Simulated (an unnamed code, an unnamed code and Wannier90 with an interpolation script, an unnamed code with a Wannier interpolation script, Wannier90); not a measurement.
Related calculations, starting from TiO2 (Anatase).

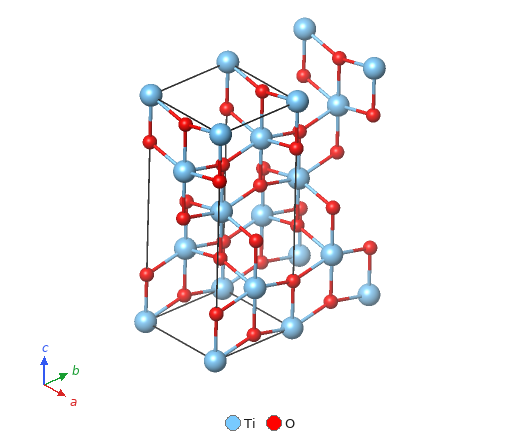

The structure (titanium blue, oxygen red). 1×2×1 conventional cells are drawn. Some periodic images of atoms are drawn too.

```xyz
6
Lattice="-1.8921 1.8921 4.7573 1.8921 -1.8921 4.7573 1.8921 1.8921 -4.7573" Properties=species:S:1:pos:R:3 pbc="T T T"
Ti    0.0000    0.0000    0.0000
Ti    0.0000    1.8921    2.3787
O     0.0000    0.0000    1.9720
O     0.0000    1.8921    4.3506
O     0.0000    1.8921    0.4067
O     0.0000    0.0000    7.5426
```

Geometry: measured cell, hydrostatic strain, ions relaxed with LDA. The runs that relaxed it are not among those shown. PAW set soft_2, made with PBE.

Wannier-interpolated G0W0 bands on LDA under hydrostatic strain (6×6×6 mesh, 229 empty bands, screening to 130 eV); levels count from the valence top. The strain is equal on all axes where it is called hydrostatic, and the count of bands follows a fixed energy. Program: unnamed code.

| run | strain (%) | LDA gap (eV) | G0W0 gap (eV) |
| --- | --- | --- | --- |
| -1 % | -1 | 2.061 | 3.700 |
| +0 % | 0 | 2.041 | 3.645 |
| +2 % | 2 | 1.999 | 3.535 |

**Question.** Fit the last column against the strain by a straight line and predict the withheld run, +1 % (strain = 1). How good is the prediction?

Least squares: the means are x = 0.3333 and y = 3.627 eV; Σ(x − x̄)(y − ȳ) = -0.2567 and Σ(x − x̄)² = 4.667, so the slope is -0.055.

G0W0: 3.645 −0.0550 x eV, with an r.m.s. residual of 0.000 eV. It predicts 3.590 eV; the run gave 3.590 eV, a miss of +0.000 eV, 0 % of the range of the series. The prediction is good.

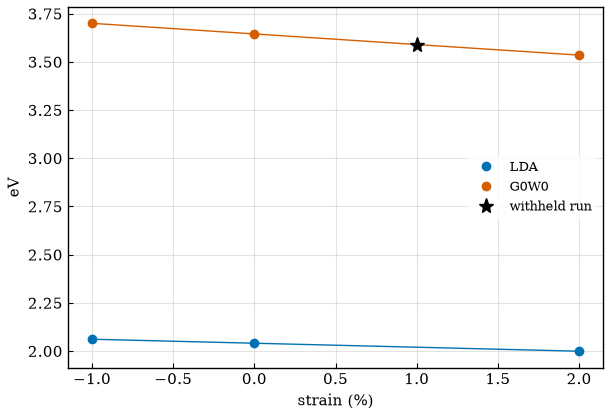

The fit and the withheld run.

The slopes are −21 (LDA) and −55 (G0W0) meV per % of length; a third of that, times 100, is the volume deformation potential of the gap, -1.8 eV in G0W0.

Limits: not at the basis limit.

Measured cost of this study's runs, whether or not they are used above (LDA, TiO2, 6 atoms, k-mesh 6×6×6), on shared hosts:

| program | run | cutoff | empty bands | screening cutoff | frequencies | hardware | runs | wall time |
| --- | --- | --- | --- | --- | --- | --- | --- | --- |
| unnamed code | SCF and bands | 420 eV | – | – | – | 14 threads of Arm Neoverse V2 | 4 | 2.4 to 2.8 s each |
| unnamed code | SCF and Wannier overlaps | 420 eV | – | – | – | 14 threads of Arm Neoverse V2 | 4 | 3.5 to 3.9 s each |
| unnamed code | G0W0 | 420 eV | 229 | 130 eV | contour deformation | 14 threads of Arm Neoverse V2 | 1 | 10 min |
| unnamed code | G0W0 | 420 eV | 236 | 130 eV | contour deformation | 14 threads of Arm Neoverse V2 | 1 | 12 min |
| unnamed code | G0W0 | 420 eV | 222 | 130 eV | contour deformation | 14 threads of Arm Neoverse V2 | 1 | 11 min |
| unnamed code | G0W0 | 420 eV | 243 | 130 eV | contour deformation | 14 threads of Arm Neoverse V2 | 1 | 12 min |

Each time is that of one step. Some steps read the files of earlier runs, which need not all be listed here.

[Paths, hosts, dates, memory and timing lines, banners, echoed tables and standing remarks are left out of the program output.]

[Logs are printed without paths, hosts, clocks, repeated set-up lines and the standing remarks that a program may print on its own settings, such as how far it seeks lower states.]

[Runs of the session that timed out or met a known fault of the program may be left out.]

[Hosts, paths, dates, database ids (printed as entryN), source tags and the programs' standing remarks are cut or masked in the printed files.]
